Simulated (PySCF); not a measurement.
# C₃H₄O: core binding energies at several levels of theory, part 3 of 4

PySCF 2.14.0. Atoms count from 0. The steps go on from the part before.

**10. X-ray photoelectron lines: CAM-B3LYP, X2C**

The job: settings as JSON, then the geometry in Å.

```
{"job": {"kind": "xps", "xc": "CAM-B3LYP"}, "charge": 0, "multiplicity": 1}
C      1.953914    -0.144338     0.539304
C      0.808737    -0.108657     0.150551
C     -0.564591    -0.082980    -0.343755
O     -1.379035     0.674497     0.508692
H      2.970569    -0.177847     0.884853
H     -0.545239     0.326385    -1.375023
H     -0.912405    -1.132859    -0.430004
H     -2.278253     0.626811     0.169646
```

Method: delta-SCF UKS CAM-B3LYP, pcX-2 on the ionised atom, pcseg-1 elsewhere, spin-free X2C.

Log:

```text
ground state, core basis on atom 0 (C), 107 functions
  cycle   1  E = -191.77155104  |g| = 6.17e-01
  cycle   2  E = -191.75880455  |g| = 7.00e-01
  cycle   3  E = -191.84705717  |g| = 6.27e-02
  cycle   4  E = -191.84765390  |g| = 3.48e-02
  cycle   5  E = -191.84790944  |g| = 1.32e-02
  cycle   6  E = -191.84794844  |g| = 2.53e-03
  cycle   7  E = -191.84794956  |g| = 3.49e-04
  E(ground) = -191.84785969 Eh
hole in C 1s of atom 0
  cycle   1  E = -180.60977915  |g| = 1.51e+00
  cycle   2  E = -180.26132116  |g| = 1.59e+00
  cycle   3  E = -181.08254480  |g| = 4.44e-01
  cycle   4  E = -181.15456804  |g| = 1.51e-01
  cycle   5  E = -181.16519935  |g| = 1.68e-02
  cycle   6  E = -181.16545988  |g| = 1.01e-02
  cycle   7  E = -181.16558215  |g| = 5.85e-03
  cycle   8  E = -181.16571074  |g| = 3.35e-03
  cycle   9  E = -181.16575541  |g| = 1.57e-03
  cycle  10  E = -181.16576275  |g| = 5.20e-04
  cycle  11  E = -181.16576275  |g| = 8.55e-05
  E(ion) = -181.16567502 Eh   <S^2> = 0.7871   hole on atom = 1.000   binding energy = 290.677 eV
ground state, core basis on atom 1 (C), 107 functions
  cycle   1  E = -191.84861082  |g| = 4.71e-02
  cycle   2  E = -191.84855987  |g| = 2.32e-02
  cycle   3  E = -191.84856739  |g| = 2.25e-02
  cycle   4  E = -191.84868567  |g| = 1.35e-03
  cycle   5  E = -191.84868637  |g| = 1.13e-04
  E(ground) = -191.84868506 Eh
hole in C 1s of atom 1
  cycle   1  E = -180.60430665  |g| = 1.51e+00
  cycle   2  E = -180.18635761  |g| = 1.65e+00
  cycle   3  E = -181.04672175  |g| = 5.05e-01
  cycle   4  E = -181.14312469  |g| = 1.44e-01
  cycle   5  E = -181.15309765  |g| = 2.07e-02
  cycle   6  E = -181.15343205  |g| = 8.69e-03
  cycle   7  E = -181.15360740  |g| = 5.81e-03
  cycle   8  E = -181.15379434  |g| = 3.17e-03
  cycle   9  E = -181.15383383  |g| = 1.69e-03
  cycle  10  E = -181.15383850  |g| = 4.95e-04
  E(ion) = -181.15384133 Eh   <S^2> = 0.7943   hole on atom = 1.000   binding energy = 291.022 eV
ground state, core basis on atom 2 (C), 107 functions
  cycle   1  E = -191.84660432  |g| = 4.74e-02
  cycle   2  E = -191.84665195  |g| = 1.72e-02
  cycle   3  E = -191.84668100  |g| = 1.21e-02
  cycle   4  E = -191.84670712  |g| = 1.69e-03
  cycle   5  E = -191.84670885  |g| = 2.25e-04
  E(ground) = -191.84657085 Eh
hole in C 1s of atom 2
  cycle   1  E = -180.52880521  |g| = 1.51e+00
  cycle   2  E = -180.29683254  |g| = 1.51e+00
  cycle   3  E = -181.02216179  |g| = 3.32e-01
  cycle   4  E = -181.05215053  |g| = 1.91e-01
  cycle   5  E = -181.06864955  |g| = 3.07e-02
  cycle   6  E = -181.06904036  |g| = 1.14e-02
  cycle   7  E = -181.06910208  |g| = 3.34e-03
  cycle   8  E = -181.06911365  |g| = 1.56e-03
  cycle   9  E = -181.06911901  |g| = 4.78e-04
  E(ion) = -181.06898304 Eh   <S^2> = 0.7614   hole on atom = 1.000   binding energy = 293.273 eV
ground state, core basis on atom 3 (O), 107 functions
  cycle   1  E = -191.87456512  |g| = 7.17e-02
  cycle   2  E = -191.87458274  |g| = 2.35e-02
  cycle   3  E = -191.87459034  |g| = 2.24e-02
  cycle   4  E = -191.87467140  |g| = 1.97e-03
  cycle   5  E = -191.87467246  |g| = 6.21e-04
  cycle   6  E = -191.87467305  |g| = 1.64e-04
  E(ground) = -191.87429527 Eh
hole in O 1s of atom 3
  cycle   1  E = -171.27241415  |g| = 2.22e+00
  cycle   2  E = -171.20583119  |g| = 1.92e+00
  cycle   3  E = -172.04191277  |g| = 2.71e-01
  cycle   4  E = -172.05412071  |g| = 1.51e-01
  cycle   5  E = -172.06517119  |g| = 2.79e-02
  cycle   6  E = -172.06553766  |g| = 6.40e-03
  cycle   7  E = -172.06556173  |g| = 1.71e-03
  cycle   8  E = -172.06556438  |g| = 6.39e-04
  cycle   9  E = -172.06556501  |g| = 2.38e-04
  E(ion) = -172.06520528 Eh   <S^2> = 0.7574   hole on atom = 1.000   binding energy = 539.033 eV
```

It took 21 s on 1 thread of Arm Neoverse N1, shared host; peak memory 0.46 GiB.

The holes in one table. −ε is the ground-state orbital energy:

```
     hole  stands for                      environment  ΔSCF (eV)  −ε (eV)   ⟨S²⟩  measured (eV)
C1s on C0          C0           terminal alkyne carbon     290.68    278.9  0.787              –
C1s on C1          C1                    alkyne carbon     291.02    279.1  0.794              –
C1s on C2          C2  propargylic sp3 CH2 bonded to O     293.27    281.1  0.761         293.23
O1s on O3          O3                   alcohol oxygen     539.03    523.1  0.757         539.01
```

Measured: gas; Abu-samha, Wang, Carroll, Saethre, Boerve, Phys. Chem. Chem. Phys. 2026 (oxygen 1s photoelectron spectroscopy of gaseous alcohols).

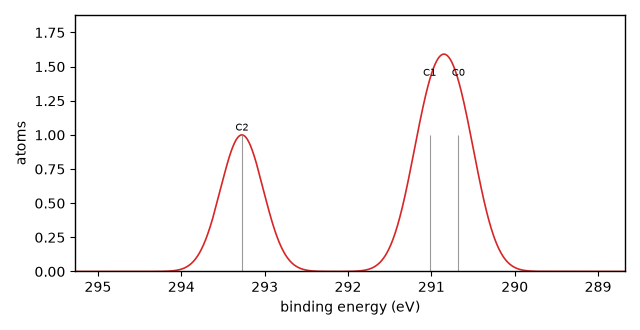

The C1s photoelectron lines, weighted by the number of atoms. Lines are broadened to a width of 0.60 eV (Gaussian).

**11. Core holes by ΔSCF: SCAN, X2C**

Same as in step 10 but for these lines:

```diff
@@ -1,2 +1,2 @@
-{"job": {"kind": "xps", "xc": "CAM-B3LYP"}, "charge": 0, "multiplicity": 1}
+{"job": {"kind": "xps", "basis": "pcX-1"}, "charge": 0, "multiplicity": 1}
 C      1.953914    -0.144338     0.539304
```

Method: delta-SCF UKS SCAN, pcX-1 on the ionised atom, pcseg-1 elsewhere, spin-free X2C.

Log:

```text
ground state, core basis on atom 0 (C), 86 functions
  cycle   1  E = -191.73695921  |g| = 6.37e-01
  cycle   2  E = -191.63969318  |g| = 9.54e-01
  cycle   3  E = -191.81814145  |g| = 1.09e-01
  cycle   4  E = -191.82058955  |g| = 2.87e-02
  cycle   5  E = -191.82073129  |g| = 1.72e-02
  cycle   6  E = -191.82079776  |g| = 6.20e-03
  cycle   7  E = -191.82080767  |g| = 8.25e-04
  cycle   8  E = -191.82080704  |g| = 3.39e-04
  E(ground) = -191.82847122 Eh
hole in C 1s of atom 0
  cycle   1  E = -180.58083114  |g| = 1.50e+00
  cycle   2  E = -178.15990881  |g| = 2.24e+00
  cycle   3  E = -180.74713766  |g| = 9.54e-01
  cycle   4  E = -181.08912026  |g| = 3.17e-01
  cycle   5  E = -181.10380820  |g| = 2.86e-01
  cycle   6  E = -181.13778429  |g| = 8.21e-02
  cycle   7  E = -181.14126601  |g| = 2.33e-02
  cycle   8  E = -181.14163796  |g| = 9.88e-03
  cycle   9  E = -181.14184043  |g| = 6.07e-03
  cycle  10  E = -181.14196503  |g| = 3.11e-03
  cycle  11  E = -181.14198119  |g| = 8.33e-04
  cycle  12  E = -181.14198268  |g| = 2.45e-04
  E(ion) = -181.14853168 Eh   <S^2> = 0.8397   hole on atom = 1.000   binding energy = 290.616 eV
ground state, core basis on atom 1 (C), 86 functions
  cycle   1  E = -191.81904709  |g| = 6.33e-02
  cycle   2  E = -191.81212869  |g| = 1.74e-01
  cycle   3  E = -191.81998558  |g| = 7.71e-03
  cycle   4  E = -191.81999832  |g| = 3.83e-03
  cycle   5  E = -191.82000136  |g| = 5.38e-04
  cycle   6  E = -191.82000145  |g| = 2.45e-04
  E(ground) = -191.82803034 Eh
hole in C 1s of atom 1
  cycle   1  E = -180.57317180  |g| = 1.51e+00
  cycle   2  E = -179.60845551  |g| = 1.95e+00
  cycle   3  E = -180.79031581  |g| = 8.61e-01
  cycle   4  E = -181.06919676  |g| = 3.14e-01
  cycle   5  E = -181.12277763  |g| = 9.61e-02
  cycle   6  E = -181.12810152  |g| = 3.36e-02
  cycle   7  E = -181.12880408  |g| = 1.54e-02
  cycle   8  E = -181.12917656  |g| = 9.94e-03
  cycle   9  E = -181.12950262  |g| = 6.66e-03
  cycle  10  E = -181.12963641  |g| = 2.92e-03
  cycle  11  E = -181.12965157  |g| = 9.43e-04
  cycle  12  E = -181.12965316  |g| = 2.43e-04
  E(ion) = -181.13624346 Eh   <S^2> = 0.8640   hole on atom = 1.000   binding energy = 290.938 eV
ground state, core basis on atom 2 (C), 86 functions
  cycle   1  E = -191.81831630  |g| = 4.60e-02
  cycle   2  E = -191.81674004  |g| = 8.94e-02
  cycle   3  E = -191.81863584  |g| = 2.47e-02
  cycle   4  E = -191.81879183  |g| = 4.41e-03
  cycle   5  E = -191.81879562  |g| = 1.75e-03
  cycle   6  E = -191.81879712  |g| = 1.98e-04
  E(ground) = -191.82504600 Eh
hole in C 1s of atom 2
  cycle   1  E = -180.49621016  |g| = 1.50e+00
  cycle   2  E = -179.50046774  |g| = 1.99e+00
  cycle   3  E = -180.81863216  |g| = 6.64e-01
  cycle   4  E = -180.89294686  |g| = 5.17e-01
  cycle   5  E = -181.03510718  |g| = 9.73e-02
  cycle   6  E = -181.03949499  |g| = 3.24e-02
  cycle   7  E = -181.03993511  |g| = 1.09e-02
  cycle   8  E = -181.03999602  |g| = 5.17e-03
  cycle   9  E = -181.04003138  |g| = 2.54e-03
  cycle  10  E = -181.04005464  |g| = 1.74e-03
  cycle  11  E = -181.04007098  |g| = 1.16e-03
  cycle  12  E = -181.04008222  |g| = 7.05e-04
  cycle  13  E = -181.04008638  |g| = 2.65e-04
  E(ion) = -181.04593000 Eh   <S^2> = 0.7776   hole on atom = 1.000   binding energy = 293.315 eV
ground state, core basis on atom 3 (O), 86 functions
  cycle   1  E = -191.81720980  |g| = 3.57e-02
  cycle   2  E = -191.81704999  |g| = 3.89e-02
  cycle   3  E = -191.81736901  |g| = 1.55e-02
  cycle   4  E = -191.81740626  |g| = 9.95e-03
  cycle   5  E = -191.81743478  |g| = 8.99e-04
  cycle   6  E = -191.81743499  |g| = 2.00e-04
  E(ground) = -191.82219191 Eh
hole in O 1s of atom 3
  cycle   1  E = -171.22087283  |g| = 2.20e+00
  cycle   2  E = -169.55934164  |g| = 2.53e+00
  cycle   3  E = -171.57261339  |g| = 8.81e-01
  cycle   4  E = -171.78676087  |g| = 6.18e-01
  cycle   5  E = -171.92491899  |g| = 3.75e-01
  cycle   6  E = -172.00157616  |g| = 6.58e-02
  cycle   7  E = -172.00353865  |g| = 1.55e-02
  cycle   8  E = -172.00365320  |g| = 5.89e-03
  cycle   9  E = -172.00367889  |g| = 2.11e-03
  cycle  10  E = -172.00368615  |g| = 1.08e-03
  cycle  11  E = -172.00369121  |g| = 7.68e-04
  cycle  12  E = -172.00369508  |g| = 4.47e-04
  E(ion) = -172.01035853 Eh   <S^2> = 0.7645   hole on atom = 1.000   binding energy = 539.107 eV
```

Wall time 14 s (1 thread of Arm Neoverse N1, shared host); peak memory 0.46 GiB.

The holes in one table. −ε is the ground-state orbital energy:

```
     hole  stands for                      environment          ΔSCF (eV)  −ε (eV)   ⟨S²⟩  measured (eV)
C1s on C0          C0           terminal alkyne carbon             290.62    273.5  0.840              –
C1s on C1          C1                    alkyne carbon  290.94 (doubtful)    273.7  0.864              –
C1s on C2          C2  propargylic sp3 CH2 bonded to O             293.31    275.7  0.778         293.23
O1s on O3          O3                   alcohol oxygen             539.11    516.4  0.764         539.01
```

Measured: gas; Abu-samha, Wang, Carroll, Saethre, Boerve, Phys. Chem. Chem. Phys. 2026 (oxygen 1s photoelectron spectroscopy of gaseous alcohols).

Doubtful: the ion did not converge, its hole moved, or its ⟨S²⟩ is well above 0.75.

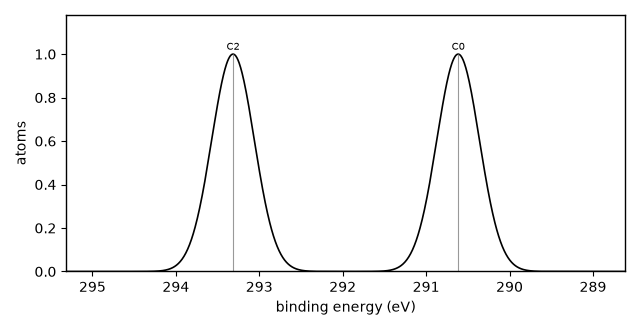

The C1s photoelectron lines, weighted by the number of atoms. Only 2 of the 3 C atoms are covered by sound results. Lines are broadened to a width of 0.60 eV (Gaussian).

**12. Core-electron binding energies: SCAN, X2C**

Same as in step 11 but for these lines:

```diff
@@ -1,2 +1,2 @@
-{"job": {"kind": "xps", "basis": "pcX-1"}, "charge": 0, "multiplicity": 1}
+{"job": {"kind": "xps", "basis": "cc-pCVTZ"}, "charge": 0, "multiplicity": 1}
 C      1.953914    -0.144338     0.539304
```

Method: delta-SCF UKS SCAN, cc-pCVTZ on the ionised atom, pcseg-1 elsewhere, spin-free X2C.

Log:

```text
ground state, core basis on atom 0 (C), 105 functions
  cycle   1  E = -191.75335719  |g| = 6.48e-01
  cycle   2  E = -191.65246088  |g| = 9.66e-01
  cycle   3  E = -191.83803300  |g| = 1.09e-01
  cycle   4  E = -191.84040418  |g| = 3.01e-02
  cycle   5  E = -191.84063617  |g| = 4.22e-03
  cycle   6  E = -191.84064090  |g| = 1.63e-03
  cycle   7  E = -191.84064027  |g| = 1.16e-03
  cycle   8  E = -191.84064131  |g| = 6.54e-04
  cycle   9  E = -191.84064203  |g| = 6.88e-05
  E(ground) = -191.84866312 Eh
hole in C 1s of atom 0
  cycle   1  E = -180.59853863  |g| = 1.50e+00
  cycle   2  E = -178.13162713  |g| = 2.26e+00
  cycle   3  E = -180.76613799  |g| = 9.54e-01
  cycle   4  E = -181.11101234  |g| = 3.13e-01
  cycle   5  E = -181.12544960  |g| = 2.83e-01
  cycle   6  E = -181.15843223  |g| = 8.16e-02
  cycle   7  E = -181.16186160  |g| = 2.40e-02
  cycle   8  E = -181.16226364  |g| = 1.07e-02
  cycle   9  E = -181.16248005  |g| = 6.38e-03
  cycle  10  E = -181.16261082  |g| = 3.30e-03
  cycle  11  E = -181.16263219  |g| = 9.83e-04
  cycle  12  E = -181.16263401  |g| = 3.17e-04
  E(ion) = -181.16948590 Eh   <S^2> = 0.8439   hole on atom = 1.000   binding energy = 290.595 eV
ground state, core basis on atom 1 (C), 105 functions
  cycle   1  E = -191.84186663  |g| = 3.30e-02
  cycle   2  E = -191.84030386  |g| = 8.36e-02
  cycle   3  E = -191.84211453  |g| = 9.15e-03
  cycle   4  E = -191.84213460  |g| = 2.37e-03
  cycle   5  E = -191.84213521  |g| = 8.00e-04
  cycle   6  E = -191.84213567  |g| = 3.31e-04
  E(ground) = -191.85050798 Eh
hole in C 1s of atom 1
  cycle   1  E = -180.59333388  |g| = 1.51e+00
  cycle   2  E = -179.60469383  |g| = 1.97e+00
  cycle   3  E = -180.83061612  |g| = 8.42e-01
  cycle   4  E = -181.08792867  |g| = 3.25e-01
  cycle   5  E = -181.14475310  |g| = 1.00e-01
  cycle   6  E = -181.15054494  |g| = 3.45e-02
  cycle   7  E = -181.15128302  |g| = 1.66e-02
  cycle   8  E = -181.15170694  |g| = 1.05e-02
  cycle   9  E = -181.15205006  |g| = 7.03e-03
  cycle  10  E = -181.15220230  |g| = 3.25e-03
  cycle  11  E = -181.15222941  |g| = 1.18e-03
  cycle  12  E = -181.15223287  |g| = 4.01e-04
  E(ion) = -181.15887526 Eh   <S^2> = 0.8706   hole on atom = 1.000   binding energy = 290.934 eV
ground state, core basis on atom 2 (C), 105 functions
  cycle   1  E = -191.84133495  |g| = 2.49e-02
  cycle   2  E = -191.84063674  |g| = 5.62e-02
  cycle   3  E = -191.84146097  |g| = 9.23e-03
  cycle   4  E = -191.84148037  |g| = 2.68e-03
  cycle   5  E = -191.84148285  |g| = 7.51e-04
  cycle   6  E = -191.84148369  |g| = 2.82e-04
  E(ground) = -191.84781977 Eh
hole in C 1s of atom 2
  cycle   1  E = -180.51751995  |g| = 1.50e+00
  cycle   2  E = -179.45222578  |g| = 2.04e+00
  cycle   3  E = -180.83472077  |g| = 6.71e-01
  cycle   4  E = -180.90919174  |g| = 5.27e-01
  cycle   5  E = -181.05727777  |g| = 1.02e-01
  cycle   6  E = -181.06212645  |g| = 3.24e-02
  cycle   7  E = -181.06256724  |g| = 1.19e-02
  cycle   8  E = -181.06263966  |g| = 6.12e-03
  cycle   9  E = -181.06268146  |g| = 2.85e-03
  cycle  10  E = -181.06270872  |g| = 1.96e-03
  cycle  11  E = -181.06272822  |g| = 1.30e-03
  cycle  12  E = -181.06274162  |g| = 8.17e-04
  cycle  13  E = -181.06274838  |g| = 3.58e-04
  E(ion) = -181.06839078 Eh   <S^2> = 0.7794   hole on atom = 1.000   binding energy = 293.323 eV
ground state, core basis on atom 3 (O), 105 functions
  cycle   1  E = -191.86284148  |g| = 2.93e-02
  cycle   2  E = -191.86266076  |g| = 4.26e-02
  cycle   3  E = -191.86296699  |g| = 5.14e-03
  cycle   4  E = -191.86296938  |g| = 2.36e-03
  cycle   5  E = -191.86297021  |g| = 1.47e-03
  cycle   6  E = -191.86297160  |g| = 3.54e-04
  E(ground) = -191.86795620 Eh
hole in O 1s of atom 3
  cycle   1  E = -171.25572397  |g| = 2.21e+00
  cycle   2  E = -169.53565014  |g| = 2.57e+00
  cycle   3  E = -171.61397151  |g| = 8.80e-01
  cycle   4  E = -171.82121587  |g| = 6.27e-01
  cycle   5  E = -171.96423261  |g| = 3.84e-01
  cycle   6  E = -172.04462291  |g| = 6.76e-02
  cycle   7  E = -172.04665121  |g| = 1.65e-02
  cycle   8  E = -172.04677646  |g| = 6.14e-03
  cycle   9  E = -172.04680297  |g| = 2.19e-03
  cycle  10  E = -172.04680998  |g| = 1.08e-03
  cycle  11  E = -172.04681434  |g| = 7.64e-04
  cycle  12  E = -172.04681737  |g| = 4.71e-04
  E(ion) = -172.05334933 Eh   <S^2> = 0.7649   hole on atom = 1.000   binding energy = 539.183 eV
```

Run time: 18 s. Hardware: 1 thread of Arm Neoverse N1, shared host; peak memory 0.46 GiB.

The holes in one table. −ε is the ground-state orbital energy:

```
     hole  stands for                      environment          ΔSCF (eV)  −ε (eV)   ⟨S²⟩  measured (eV)
C1s on C0          C0           terminal alkyne carbon             290.60    273.5  0.844              –
C1s on C1          C1                    alkyne carbon  290.93 (doubtful)    273.7  0.871              –
C1s on C2          C2  propargylic sp3 CH2 bonded to O             293.32    275.8  0.779         293.23
O1s on O3          O3                   alcohol oxygen             539.18    516.7  0.765         539.01
```

Measured: gas; Abu-samha, Wang, Carroll, Saethre, Boerve, Phys. Chem. Chem. Phys. 2026 (oxygen 1s photoelectron spectroscopy of gaseous alcohols).

Doubtful: the ion did not converge, its hole moved, or its ⟨S²⟩ is well above 0.75.

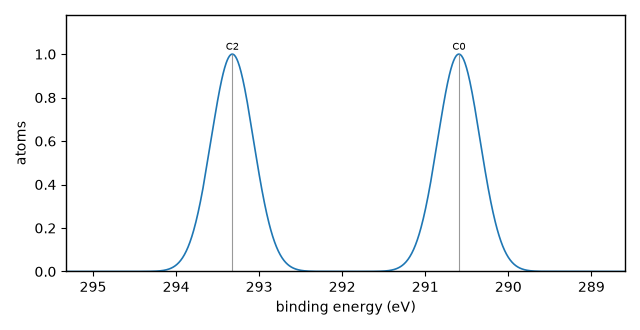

The C1s photoelectron lines, weighted by the number of atoms. Only 2 of the 3 C atoms are covered by sound results. Lines are broadened to a width of 0.60 eV (Gaussian).

**13. X-ray photoelectron lines: SCAN, X2C**

Same as in step 12 but for these lines:

```diff
@@ -1,2 +1,2 @@
-{"job": {"kind": "xps", "basis": "cc-pCVTZ"}, "charge": 0, "multiplicity": 1}
+{"job": {"kind": "xps", "basis": "def2-TZVP"}, "charge": 0, "multiplicity": 1}
 C      1.953914    -0.144338     0.539304
```

Method: delta-SCF UKS SCAN, def2-TZVP on the ionised atom, pcseg-1 elsewhere, spin-free X2C.

Log:

```text
ground state, core basis on atom 0 (C), 93 functions
  cycle   1  E = -191.75264483  |g| = 6.44e-01
  cycle   2  E = -191.65067225  |g| = 9.67e-01
  cycle   3  E = -191.83776592  |g| = 1.06e-01
  cycle   4  E = -191.84002546  |g| = 2.90e-02
  cycle   5  E = -191.84024603  |g| = 4.22e-03
  cycle   6  E = -191.84024800  |g| = 2.79e-03
  cycle   7  E = -191.84025051  |g| = 1.79e-03
  cycle   8  E = -191.84025018  |g| = 4.61e-04
  E(ground) = -191.84857314 Eh
hole in C 1s of atom 0
  cycle   1  E = -180.59941403  |g| = 1.46e+00
  cycle   2  E = -178.19631033  |g| = 2.09e+00
  cycle   3  E = -180.69392796  |g| = 1.01e+00
  cycle   4  E = -181.08731644  |g| = 3.21e-01
  cycle   5  E = -181.11174134  |g| = 2.80e-01
  cycle   6  E = -181.14279526  |g| = 9.48e-02
  cycle   7  E = -181.14731488  |g| = 2.49e-02
  cycle   8  E = -181.14772442  |g| = 1.04e-02
  cycle   9  E = -181.14793050  |g| = 6.32e-03
  cycle  10  E = -181.14808358  |g| = 3.63e-03
  cycle  11  E = -181.14810602  |g| = 1.24e-03
  cycle  12  E = -181.14811034  |g| = 3.30e-04
  E(ion) = -181.15509464 Eh   <S^2> = 0.8373   hole on atom = 1.000   binding energy = 290.984 eV
ground state, core basis on atom 1 (C), 93 functions
  cycle   1  E = -191.84134461  |g| = 3.34e-02
  cycle   2  E = -191.83961442  |g| = 8.73e-02
  cycle   3  E = -191.84161145  |g| = 8.41e-03
  cycle   4  E = -191.84162936  |g| = 1.83e-03
  cycle   5  E = -191.84162934  |g| = 7.21e-04
  cycle   6  E = -191.84163063  |g| = 2.92e-04
  E(ground) = -191.85038140 Eh
hole in C 1s of atom 1
  cycle   1  E = -180.59432005  |g| = 1.47e+00
  cycle   2  E = -179.66713354  |g| = 1.80e+00
  cycle   3  E = -180.72477666  |g| = 9.39e-01
  cycle   4  E = -181.09593653  |g| = 2.51e-01
  cycle   5  E = -181.13028437  |g| = 1.02e-01
  cycle   6  E = -181.13625381  |g| = 3.26e-02
  cycle   7  E = -181.13689334  |g| = 1.49e-02
  cycle   8  E = -181.13726748  |g| = 9.79e-03
  cycle   9  E = -181.13759537  |g| = 6.45e-03
  cycle  10  E = -181.13774552  |g| = 3.01e-03
  cycle  11  E = -181.13777337  |g| = 1.38e-03
  cycle  12  E = -181.13777901  |g| = 5.91e-04
  cycle  13  E = -181.13778032  |g| = 2.62e-04
  E(ion) = -181.14474695 Eh   <S^2> = 0.8614   hole on atom = 1.000   binding energy = 291.315 eV
ground state, core basis on atom 2 (C), 93 functions
  cycle   1  E = -191.84096342  |g| = 2.80e-02
  cycle   2  E = -191.84022824  |g| = 5.96e-02
  cycle   3  E = -191.84110611  |g| = 1.27e-02
  cycle   4  E = -191.84114586  |g| = 4.30e-03
  cycle   5  E = -191.84114862  |g| = 9.80e-04
  cycle   6  E = -191.84115004  |g| = 3.76e-04
  E(ground) = -191.84785524 Eh
hole in C 1s of atom 2
  cycle   1  E = -180.51904816  |g| = 1.47e+00
  cycle   2  E = -179.51027221  |g| = 1.90e+00
  cycle   3  E = -180.78812564  |g| = 7.15e-01
  cycle   4  E = -180.91138901  |g| = 5.06e-01
  cycle   5  E = -181.04532036  |g| = 9.68e-02
  cycle   6  E = -181.04982704  |g| = 3.21e-02
  cycle   7  E = -181.05026069  |g| = 1.19e-02
  cycle   8  E = -181.05033391  |g| = 5.59e-03
  cycle   9  E = -181.05037149  |g| = 2.69e-03
  cycle  10  E = -181.05039494  |g| = 1.81e-03
  cycle  11  E = -181.05041181  |g| = 1.20e-03
  cycle  12  E = -181.05042337  |g| = 7.45e-04
  cycle  13  E = -181.05042923  |g| = 2.96e-04
  E(ion) = -181.05628644 Eh   <S^2> = 0.7768   hole on atom = 1.000   binding energy = 293.654 eV
ground state, core basis on atom 3 (O), 93 functions
  cycle   1  E = -191.86444436  |g| = 3.10e-02
  cycle   2  E = -191.86424030  |g| = 4.39e-02
  cycle   3  E = -191.86457503  |g| = 6.55e-03
  cycle   4  E = -191.86458070  |g| = 3.38e-03
  cycle   5  E = -191.86458168  |g| = 1.64e-03
  cycle   6  E = -191.86458211  |g| = 2.60e-04
  E(ground) = -191.87002495 Eh
hole in O 1s of atom 3
  cycle   1  E = -171.25392315  |g| = 2.12e+00
  cycle   2  E = -169.49017691  |g| = 2.38e+00
  cycle   3  E = -171.53007608  |g| = 9.38e-01
  cycle   4  E = -171.82667079  |g| = 6.02e-01
  cycle   5  E = -171.93058605  |g| = 4.15e-01
  cycle   6  E = -172.02528747  |g| = 6.95e-02
  cycle   7  E = -172.02744745  |g| = 1.61e-02
  cycle   8  E = -172.02757036  |g| = 5.97e-03
  cycle   9  E = -172.02759607  |g| = 2.16e-03
  cycle  10  E = -172.02760364  |g| = 1.07e-03
  cycle  11  E = -172.02760799  |g| = 7.72e-04
  cycle  12  E = -172.02761186  |g| = 4.76e-04
  E(ion) = -172.03424691 Eh   <S^2> = 0.7643   hole on atom = 1.000   binding energy = 539.759 eV
```

Run time: 17 s. Hardware: 1 thread of Arm Neoverse N1, shared host; peak memory 0.46 GiB.

Binding energies by hole, beside the orbital energy of the ground state; the difference holds orbital relaxation and, for a density functional, its self-interaction error:

| hole | stands for | environment | ΔSCF (eV) | −ε (eV) | ⟨S²⟩ | measured (eV) |
| --- | --- | --- | --- | --- | --- | --- |
| C1s on C0 | C0 | terminal alkyne carbon | 290.98 | 273.5 | 0.837 | – |
| C1s on C1 | C1 | alkyne carbon | 291.32 (doubtful) | 273.7 | 0.861 | – |
| C1s on C2 | C2 | propargylic sp3 CH2 bonded to O | 293.65 | 275.7 | 0.777 | 293.23 |
| O1s on O3 | O3 | alcohol oxygen | 539.76 | 516.8 | 0.764 | 539.01 |

Measured: gas; Abu-samha, Wang, Carroll, Saethre, Boerve, Phys. Chem. Chem. Phys. 2026 (oxygen 1s photoelectron spectroscopy of gaseous alcohols).

Doubtful: the ion did not converge, its hole moved, or its ⟨S²⟩ is well above 0.75.

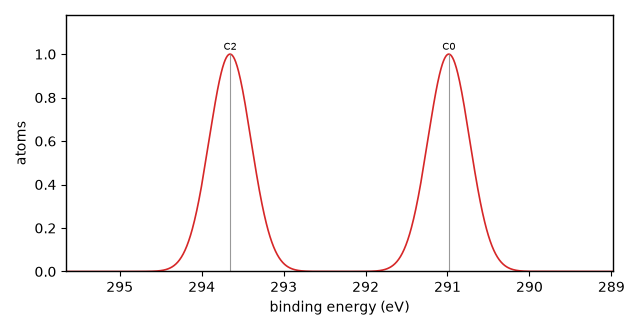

The C1s photoelectron lines, weighted by the number of atoms. Only 2 of the 3 C atoms are covered by sound results. Lines are broadened to a width of 0.60 eV (Gaussian).

(Part 3 of 4 ends here.)
